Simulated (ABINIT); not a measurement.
# AgI (P6_3mc): ε∞ along x against volume

The cell of AgI (P6_3mc) is scaled evenly and the response computed anew at each volume, on one mesh. The atoms keep their fractional positions. x, y and z are the Cartesian axes of the input cell.

Symmetry: P6_3mc, No. 186, hexagonal system. Conventional cell: a = 4.590 Å, b = 4.590 Å, c = 7.520 Å, α = 90.00°, β = 90.00°, γ = 120.00°. I on site b is surrounded by 4 Ag at 2.78 to 2.82 Å. Ag on site b is surrounded by 4 I at 2.78 to 2.82 Å.

Method: ABINIT 10.8.3, PBE, independent particles, k-mesh 9×9×5, Lorentzian half width 0.04 eV.

Launch of the response step: `optic optic.abi`. The series took 1.6 h in all, its band step included, on 4 threads of AMD EPYC (Zen 3), with other jobs on the host.

```tsv
V/V₀	V (Å³, primitive cell)	ε∞ along x
0.94	128.97	5.705
0.97	133.09	5.597
1.00	137.21	5.495
1.03	141.32	?
1.06	145.44	5.308
```

For small changes the quantity should be close to linear in ln V.

Working, on the rows shown:

| x = ln(V/V₀) | y = ε∞ along x |
| --- | --- |
| -0.0618754 | 5.705 |
| -0.0304592 | 5.597 |
| 0 | 5.495 |
| 0.0582689 | 5.308 |

Means: x̄ = -0.0085164, ȳ = 5.5263. Σ(x − x̄)(y − ȳ) = -0.02593, Σ(x − x̄)² = 0.007861. Slope = -0.02593 / 0.007861 = -3.299; intercept = ȳ − slope · x̄ = 5.4982. The line misses the rows shown by at most 0.0032.

Question: What does the fit predict for the withheld row, and how well does it do?

Answer: At x = 0.029559 the line gives y = 5.4007. The run gave 5.399, so the interpolation is off by 0.0017, 0.4 % of the range in the table.

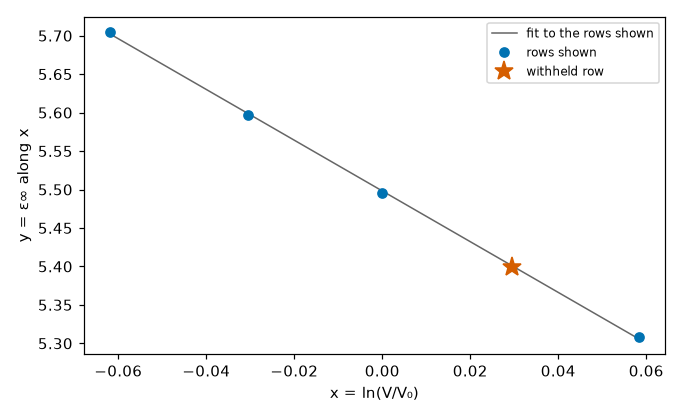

Between the rows on either side of x = 0 the slope is (5.399 − 5.597) / (0.029559 − (-0.030459)) = -3.299. So d ln ε∞/d ln V = -0.60 at V₀: ε∞ rises under slight compression. The cell comes from an older database entry, whose edges can be off by a per cent or so. Excitons are left out and so are local fields; PBE gaps are as a rule too small. The values come from a sum over the points of one k-mesh and carry its error, which grows as the direct gap shrinks. Spin-orbit coupling is left out.

[Logs are printed without paths, hosts, clocks, repeated set-up lines and the standing remarks that a program may print on its own settings, such as how far it seeks lower states.]
